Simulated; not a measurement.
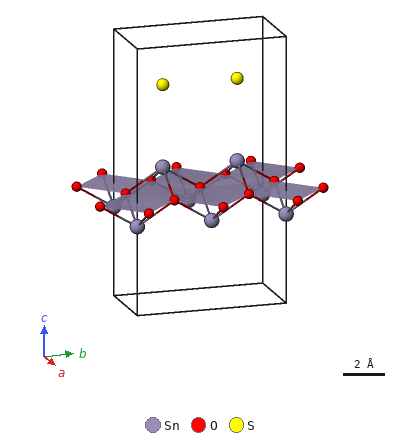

*The input geometry (polyhedral view of the 1 × 2 repeat of the cell, with the vacuum cut short, seen slightly off an axis; polyhedra are completed across the faces of the cell). An atom can appear more than once, as a periodic image.*

## Single-point calculation, with input and output: Sn2SO2 (part 1 of 2)

- system: Sn2SO2 (slab, 5 atoms in the cell)
- method: DFT PBE+D3(BJ), scalar-relativistic, plane waves, PAW, PAW set soft_1, spin-polarised

The structure derives from an entry of the Crystallography Open Database. Figures and captions count atoms from 1; the log counts them from 0 in places.

## The input
```yaml
crystal:
  lattice:
    - [3.82015263, 0.0002954461, 0.0]
    - [-0.0003145178, 3.8201526285, 0.0]
    - [0.0, 0.0, 19.3630377374]
  atoms:
    - { symbol: Sn, position: [0.9999452828, 0.9999452828, 0.2065791563] }
    - { symbol: O, position: [0.9999460977, 0.4999460977, 0.2675984491] }
    - { symbol: O, position: [0.4999460977, 0.9999460977, 0.2675984491] }
    - { symbol: Sn, position: [0.4999452828, 0.4999452828, 0.3286177419] }
    - { symbol: S, position: [0.4999452828, 0.4999452828, 0.5450094082], spin: 2.0 }
basis:
  ecutwfc: 420
kpoints:
  mp_grid: { grid: [7, 7, 1] }
hamiltonian:
  xc: pbe
  pseudopotentials: { kind: paw, paw: { folder: soft_1 } }
  dispersion: d3bj
scf:
  occupations: { method: gaussian, width: 0.05 }
output:
  forces: true
  eigenvalues: true
  populations: true
  write_density: true
  write_potential: true
  elf: true
  volumetric_format: npy
magnetization:
  spin_polarized: true
efield:
  axis: 3
  dipole_correction: true
  ramp_width: 0.04
```

Hardware: 1 thread of Intel Xeon @ 2.50GHz (Skylake/Cascade Lake), 32 GiB of memory available, shared host.

Run as:
```bash
dft run input.yaml --threads 1 --pin off --max-ram 3072MiB --backend cpu --events-out ev --progress --plain --runs-dir out
```

## The program's output
```
Warning: the atoms were moved onto the symmetric positions of the space group found under crystal.symmetry.tolerance 1.0e-5 (fractional; no operation is sought that the atoms, as they stand in a round, miss by more than twice it, and no atom is moved by as much as it), and the run uses the moved positions. Before a round's move an operation carried an atom to 5.28e-6 Å from where it should land, the largest such distance. Atom 1 (counting from 0) moved farthest, by 2.64e-6 Å; the longest move in fractions of the cell, of whichever atom, is 0.06 of the tolerance, in 1 round. To run the atoms as typed, lower crystal.symmetry.tolerance until the operations that they miss are no longer found, or set crystal.symmetry.detect: false (a key that needs symmetry detection or time reversal refuses this as the deck is read). The positions used, in the order of the run's atom list: position: [0.9999456087599999, 0.9999456087599999, 0.2065791563]; position: [0.9999456087599999, 0.49994560876, 0.2675984491]; position: [0.49994560876, 0.9999456087599999, 0.2675984491]; position: [0.49994560876, 0.49994560876, 0.3286177419]; position: [0.49994560876, 0.49994560876, 0.5450094082]; The lattice was moved too: crystal.lattice misses the space group found at crystal.symmetry.tolerance 1.0e-5 in a digit that the deck types, which is why this is a warning: making the lattice exact moves one of its numbers by a whole unit of that number's last typed decimal, or more. The operation that it misses by the most changes a squared length by the fraction 9.98e-6. The run uses the lattice that is a stretch of the typed one, with no rotation, onto the one that keeps every operation to a double's rounding (on a very oblique basis the stretch itself rounds by more); the deck's lattice vector that moved farthest moved by 9.54e-6 Å. To run the lattice as typed, set crystal.symmetry.detect: false, as for the atoms. crystal.lattice made exact, in Å and degrees: [[3.8201526292619015, 0.0003049819500009502, 0.0], [-0.0003049819500009502, 3.8201526292619015, 0.0], [0.0, 0.0, 19.3630377374]]. Pasted over the deck's crystal.lattice, beside positions in fractional coordinates, it runs the same cell (given as lengths and angles, that cell in the form's own orientation, a rigid turn of the misfit's size from the one run here, for which a checkpoint.post_process_only pass over this run's state can be refused: where this run relaxes nothing, give such a pass this deck's own crystal.lattice, as typed; behind a relaxation, as crystal.lattice, the state's own cell, identity.cell in its checkpoint.json), and a matrix so pasted ends this notice, except on a very skew basis of the lattice, where the rounding of the pasted numbers themselves can read as a misfit: the cell is then moved again, and that move is told again. The lattice as run is in this notice's lattice.as_run_ang field (Run.prep()["deck_notices"] in Python, the deck_notice line of an events file, deck_notices of dft run --dry-run=json, or deck_notices in record.json in the deck's checkpoint.write directory).
Engine: dft, x86_64-unknown-linux-gnu
Pseudopotentials: kind: paw
Pseudopotential: Sn, paw, valence charge 14, recommended cutoff 420 eV (normal), [file]
Pseudopotential: O, paw, valence charge 6, recommended cutoff 420 eV (normal), [file]
Pseudopotential: S, paw, valence charge 6, recommended cutoff 420 eV (normal), [file]
Functional definition: PBE
  parameter kappa = 0.804
  parameter beta = 0.06672455060314922
  exchange = pbe_x(kappa = kappa, mu = beta*pi^2/3)
  correlation = pbe_c(beta = beta)
Crystal: 5 atoms, lattice volume = 282.576 Å³
Basis set: ecut = 420 eV, 5545 PW (Γ), exchange–correlation on 54×54×270 points (8 copies of the dense FFT grid, shifted against one another)
Bands: 29, of which v1, the nominal top of the filled ones, is band 23 counted from 1 (22 counted from 0)
Symmetry: 8 space group operations
k-points: 10 of 49
Non-local potential: Sn, projectors of the file, l = 0: 2, l = 1: 2, l = 2: 2, l = 3: 1
Non-local potential: O, projectors of the file, l = 0: 2, l = 1: 2, l = 2: 1
Non-local potential: S, projectors of the file, l = 0: 2, l = 1: 2, l = 2: 1
PAW form: soft (Blöchl's): semilocal exchange-correlation on the pseudo side does not see the compensation charge
PAW one-centre angular grid: Sn, 590 points (default); XC on 64 Gauss nodes
PAW one-centre angular grid: O, 110 points (default); XC on 64 Gauss nodes
PAW one-centre angular grid: S, 110 points (default); XC on 64 Gauss nodes
Starting moments: Σ|m| = 2 μB on 1 of 5 sites
Initial wavefunctions: pseudopotential atomic-orbital guess
Functional: x = pbe(κ = 0.804, μ = 0.2195149727645171), c = pbe(β = 0.06672455060314922)
SCF iter   1: F=—  HF=-14087.494004 eV  |F-HF|=—  |Δ(HF+E_count)|=         —  Δρ=3.52e-2 (↑3.52e-2 ↓3.52e-2)  dr2=1.65e1  dr2_m=1.17e-2  M=2.000 μB ∫|m|=2.004 μB  β_m=1.00  ethr=3.10e-3  p=0.000 e·Å  D=2.39e-7 V/Å  ΔV_dip=-0.00 eV  dr2_dipole=7.02e-4  V_vac-E_F(+/−)=6.31/6.31 eV  ⟨swp⟩=7.2  Hψ=2668  notcnv=0
efield: sawtooth ramp at fractional position 0.8558 (placed from the atoms, in the widest stretch of the axis that holds none; the zero of the levels goes with the place), width 0.0400; the density the first Hamiltonian is built on has a dipole p = 0.000 e·Å; the dipole correction subtracts the counter field D = 2.39e-7 V/Å, which shifts the + side's vacuum level by -0.00 eV against the − side's; the planar-averaged density in the ramp window peaks in size at 1.8e-6 e/Å³
preconditioner: auto → LDOS  [metal: Δε(μ)=0.028 eV  Ē_g=15.805 eV  σ=0.050 eV  W_gap=0.30  n_scr=40 (ndim 8)  ℏωp=14.3 eV  f_vac=0.521  D(μ)=2.12/eV (n_scr^D=6)]
spin=Collinear: LDOS preconditioning applied to the charge; magnetization (m = ρ↑ − ρ↓) channel mixes plain (no charge-response kernel on spin).
SCF iter   2: F=—  HF=-14083.653414 eV  |F-HF|=—  |Δ(HF+E_count)|=    3.84e0  Δρ=9.13e-3 (↑8.46e-3 ↓9.13e-3)  dr2=7.59e-1  dr2_m=4.31e-3  M=2.000 μB ∫|m|=2.008 μB  β_m=0.30  ethr=3.10e-3  p=-0.170 e·Å  D=-1.09e-1 V/Å  ΔV_dip=2.10 eV  dr2_dipole=3.71e-2  V_vac-E_F(+/−)=6.23/4.13 eV  ⟨swp⟩=4.3  Hψ=1363  notcnv=0  defer=31  κ⁻¹=1.0e0(r=1)
SCF iter   3: F=—  HF=-14083.536010 eV  |F-HF|=—  |Δ(HF+E_count)|=   1.17e-1  Δρ=6.18e-3 (↑5.63e-3 ↓6.18e-3)  dr2=2.49e-1  dr2_m=2.71e-3  M=2.000 μB ∫|m|=2.008 μB  β_m=0.30  ethr=1.65e-3  p=-0.119 e·Å  D=-7.64e-2 V/Å  ΔV_dip=1.48 eV  dr2_dipole=6.08e-5  V_vac-E_F(+/−)=6.19/4.71 eV  ⟨swp⟩=2.6  Hψ=824  notcnv=0  defer=32  κ⁻¹=1.7e-2(r=2)
SCF iter   4: F=—  HF=-14083.511122 eV  |F-HF|=—  |Δ(HF+E_count)|=   2.49e-2  Δρ=3.31e-3 (↑2.87e-3 ↓3.31e-3)  dr2=5.60e-2  dr2_m=1.80e-3  M=2.000 μB ∫|m|=2.008 μB  β_m=0.30  ethr=5.42e-4  p=-0.114 e·Å  D=-7.32e-2 V/Å  ΔV_dip=1.42 eV  dr2_dipole=5.38e-4  V_vac-E_F(+/−)=6.14/4.72 eV  ⟨swp⟩=2.3  Hψ=744  notcnv=0  defer=32  κ⁻¹=2.0e-3(r=3)
SCF iter   5: F=—  HF=-14083.513312 eV  |F-HF|=—  |Δ(HF+E_count)|=   2.19e-3  Δρ=9.62e-4 (↑9.62e-4 ↓9.58e-4)  dr2=4.09e-3  dr2_m=1.18e-3  M=2.000 μB ∫|m|=2.009 μB  β_m=1.00  ethr=1.22e-4  p=-0.118 e·Å  D=-7.56e-2 V/Å  ΔV_dip=1.46 eV  dr2_dipole=3.40e-5  V_vac-E_F(+/−)=6.08/4.61 eV  ⟨swp⟩=2.7  Hψ=917  notcnv=0  defer=32  κ⁻¹=1.2e-4(r=4)
SCF iter   6: F=—  HF=-14083.517579 eV  |F-HF|=—  |Δ(HF+E_count)|=   4.27e-3  Δρ=5.49e-4 (↑3.23e-4 ↓5.49e-4)  dr2=1.33e-3  dr2_m=3.41e-4  M=2.000 μB ∫|m|=2.011 μB  β_m=1.00  ethr=8.89e-6  p=-0.117 e·Å  D=-7.51e-2 V/Å  ΔV_dip=1.45 eV  dr2_dipole=1.59e-6  V_vac-E_F(+/−)=6.05/4.60 eV  ⟨swp⟩=2.9  Hψ=1068  notcnv=0  defer=32  κ⁻¹=1.6e-5(r=5)
SCF iter   7: F=—  HF=-14083.518738 eV  |F-HF|=—  |Δ(HF+E_count)|=   1.16e-3  Δρ=3.75e-4 (↑2.38e-4 ↓3.75e-4)  dr2=1.34e-3  dr2_m=3.97e-5  M=2.000 μB ∫|m|=2.012 μB  β_m=1.00  ethr=2.89e-6  p=-0.117 e·Å  D=-7.48e-2 V/Å  ΔV_dip=1.45 eV  dr2_dipole=3.89e-5  V_vac-E_F(+/−)=6.05/4.60 eV  ⟨swp⟩=2.0  Hψ=772  notcnv=0  defer=32  κ⁻¹=9.1e-6(r=6)
SCF iter   8: F=—  HF=-14083.518903 eV  |F-HF|=—  |Δ(HF+E_count)|=   1.65e-4  Δρ=3.00e-4 (↑2.92e-4 ↓3.00e-4)  dr2=1.38e-3  dr2_m=3.33e-6  M=2.000 μB ∫|m|=2.012 μB  β_m=1.00  ethr=2.89e-6  p=-0.116 e·Å  D=-7.46e-2 V/Å  ΔV_dip=1.44 eV  dr2_dipole=6.81e-5  V_vac-E_F(+/−)=6.05/4.61 eV  ⟨swp⟩=1.5  Hψ=585  notcnv=0  defer=32  κ⁻¹=1.1e-8(r=7)
SCF iter   9: F=—  HF=-14083.519023 eV  |F-HF|=—  |Δ(HF+E_count)|=   1.20e-4  Δρ=3.13e-4 (↑3.13e-4 ↓3.10e-4)  dr2=1.71e-3  dr2_m=5.06e-6  M=2.000 μB ∫|m|=2.012 μB  β_m=1.00  ethr=2.89e-6  p=-0.119 e·Å  D=-7.60e-2 V/Å  ΔV_dip=1.47 eV  dr2_dipole=2.75e-4  V_vac-E_F(+/−)=6.06/4.59 eV  ⟨swp⟩=1.0  Hψ=557  notcnv=0  defer=32  κ⁻¹=9.3e-9(r=8)
SCF iter  10: F=—  HF=-14083.519319 eV  |F-HF|=—  |Δ(HF+E_count)|=   2.96e-4  Δρ=3.42e-4 (↑1.90e-4 ↓3.42e-4)  dr2=3.61e-3  dr2_m=5.01e-5  M=2.000 μB ∫|m|=2.012 μB  β_m=0.30  ethr=2.89e-6  p=-0.102 e·Å  D=-6.55e-2 V/Å  ΔV_dip=1.27 eV  dr2_dipole=1.45e-3  V_vac-E_F(+/−)=5.98/4.71 eV  ⟨swp⟩=2.0  Hψ=804  notcnv=0  defer=32  κ⁻¹=9.9e-7(r=8)
SCF iter  11: F=—  HF=-14083.519434 eV  |F-HF|=—  |Δ(HF+E_count)|=   1.14e-4  Δρ=3.17e-4 (↑3.00e-4 ↓3.17e-4)  dr2=2.71e-3  dr2_m=1.69e-5  M=2.000 μB ∫|m|=2.012 μB  β_m=1.00  ethr=2.89e-6  p=-0.101 e·Å  D=-6.44e-2 V/Å  ΔV_dip=1.25 eV  dr2_dipole=1.23e-3  V_vac-E_F(+/−)=5.93/4.69 eV  ⟨swp⟩=2.0  Hψ=866  notcnv=0  defer=32  κ⁻¹=2.4e-6(r=8)
SCF iter  12: F=—  HF=-14083.518932 eV  |F-HF|=—  |Δ(HF+E_count)|=   5.02e-4  Δρ=2.54e-4 (↑2.54e-4 ↓1.05e-4)  dr2=5.95e-4  dr2_m=2.89e-5  M=2.000 μB ∫|m|=2.012 μB  β_m=1.00  ethr=2.89e-6  p=-0.107 e·Å  D=-6.83e-2 V/Å  ΔV_dip=1.32 eV  dr2_dipole=2.37e-4  V_vac-E_F(+/−)=5.96/4.64 eV  ⟨swp⟩=1.5  Hψ=613  notcnv=0  defer=32  κ⁻¹=6.9e-6(r=8)
SCF iter  13: F=—  HF=-14083.518900 eV  |F-HF|=—  |Δ(HF+E_count)|=   3.11e-5  Δρ=1.30e-4 (↑4.73e-5 ↓1.30e-4)  dr2=1.14e-4  dr2_m=1.80e-5  M=2.000 μB ∫|m|=2.012 μB  β_m=1.00  ethr=1.29e-6  p=-0.112 e·Å  D=-7.20e-2 V/Å  ΔV_dip=1.39 eV  dr2_dipole=4.81e-5  V_vac-E_F(+/−)=5.98/4.59 eV  ⟨swp⟩=2.0  Hψ=794  notcnv=0  defer=32  κ⁻¹=9.4e-6(r=8)
SCF iter  14: F=—  HF=-14083.518922 eV  |F-HF|=—  |Δ(HF+E_count)|=   2.20e-5  Δρ=4.96e-5 (↑2.29e-5 ↓4.96e-5)  dr2=7.24e-5  dr2_m=6.32e-7  M=2.000 μB ∫|m|=2.012 μB  β_m=1.00  ethr=2.47e-7  p=-0.111 e·Å  D=-7.12e-2 V/Å  ΔV_dip=1.38 eV  dr2_dipole=3.37e-5  V_vac-E_F(+/−)=5.98/4.60 eV  ⟨swp⟩=2.0  Hψ=770  notcnv=0  defer=32  κ⁻¹=4.4e-5(r=8)
SCF iter  15: F=—  HF=-14083.518805 eV  |F-HF|=—  |Δ(HF+E_count)|=   1.18e-4  Δρ=2.22e-5 (↑2.22e-5 ↓1.34e-5)  dr2=1.27e-5  dr2_m=1.34e-7  M=2.000 μB ∫|m|=2.012 μB  β_m=1.20  ethr=1.57e-7  p=-0.110 e·Å  D=-7.05e-2 V/Å  ΔV_dip=1.37 eV  dr2_dipole=5.11e-6  V_vac-E_F(+/−)=5.97/4.61 eV  ⟨swp⟩=1.3  Hψ=569  notcnv=0  defer=32
Mixer restart at iter 15: flushing history
spin-set hold released at iteration 15 (site moments contracting): the magnetisation degrees of freedom join the quasi-Newton model from the next iteration; the mixer history was flushed
SCF iter  16: F=—  HF=-14083.518803 eV  |F-HF|=—  |Δ(HF+E_count)|=   1.98e-6  Δρ=1.35e-5 (↑1.08e-5 ↓1.35e-5)  dr2=2.90e-6  dr2_m=1.31e-7  M=2.000 μB ∫|m|=2.012 μB  β_m=0.28  ethr=2.76e-8  p=-0.109 e·Å  D=-7.01e-2 V/Å  ΔV_dip=1.36 eV  dr2_dipole=8.24e-7  V_vac-E_F(+/−)=5.97/4.62 eV  ⟨swp⟩=2.0  Hψ=594  notcnv=0  defer=32
density mixer auto → msr1: a metal under ldos (density of states about μ 0.53 of a free-electron gas's, 40 screened modes)
SCF iter  17: F=—  HF=-14083.518802 eV  |F-HF|=—  |Δ(HF+E_count)|=   5.00e-7  Δρ=8.02e-6 (↑8.02e-6 ↓5.18e-6)  dr2=4.56e-7  dr2_m=5.05e-8  M=2.000 μB ∫|m|=2.012 μB  β_m=0.35  ethr=6.30e-9  p=-0.110 e·Å  D=-7.02e-2 V/Å  ΔV_dip=1.36 eV  dr2_dipole=5.57e-8  V_vac-E_F(+/−)=5.97/4.61 eV  ⟨swp⟩=2.1  Hψ=703  notcnv=0  defer=32
SCF iter  18: F=—  HF=-14083.518802 eV  |F-HF|=—  |Δ(HF+E_count)|=   4.87e-8  Δρ=3.77e-6 (↑3.77e-6 ↓3.09e-6)  dr2=1.22e-7  dr2_m=1.32e-8  M=2.000 μB ∫|m|=2.012 μB  β_m=0.42  ethr=9.91e-10  p=-0.110 e·Å  D=-7.02e-2 V/Å  ΔV_dip=1.36 eV  dr2_dipole=6.08e-9  V_vac-E_F(+/−)=5.97/4.61 eV  ⟨swp⟩=2.0  Hψ=737  notcnv=0  defer=32
SCF iter  19: F=-14083.518803 eV  HF=-14083.518803 eV  |F-HF|=4.47e-9  |Δ(HF+E_count)|=   9.44e-8  Δρ=2.20e-6 (↑1.67e-6 ↓2.20e-6)  dr2=5.39e-8  dr2_m=1.14e-9  M=2.000 μB ∫|m|=2.012 μB  ethr=2.17e-10  p=-0.110 e·Å  D=-7.02e-2 V/Å  ΔV_dip=1.36 eV  dr2_dipole=1.30e-9  V_vac-E_F(+/−)=5.97/4.61 eV  ⟨swp⟩=18.8  Hψ=4737  notcnv=0
SCF 1 converged in 19 iterations: F = -14083.518803 eV  dr2 = 5.39e-8
  greatest PAW one-centre occupation: 0.993 electrons in one spin orbital (limit 2), on the Sn atom at site 3 (counted from 0), in its partial waves of l = 2
```

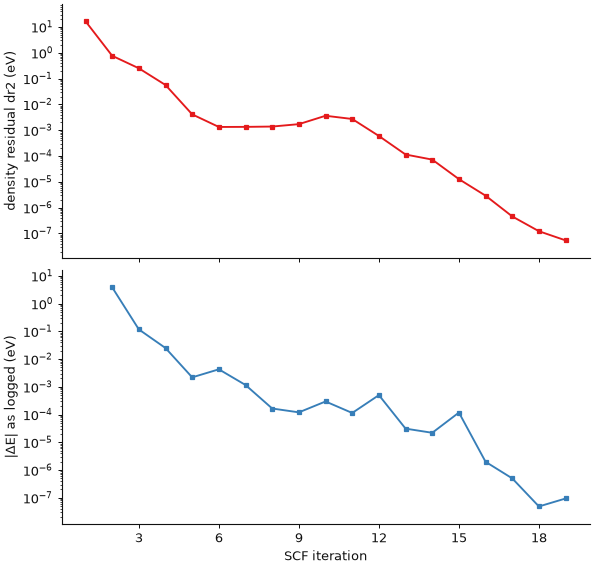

*Convergence of the self-consistent field: density residual dr2 and size of the energy change against the SCF iteration.*

The residual comes down, with one marked jump up, by a factor of about 2, at step 10.

Time and hardware: the PBE+D3(BJ) single point behind this (5 atoms in its input) took 38 s (wall time) on one thread of Intel Xeon Platinum 8175M (Skylake/Cascade Lake). The machine was shared, and the program was a development build.
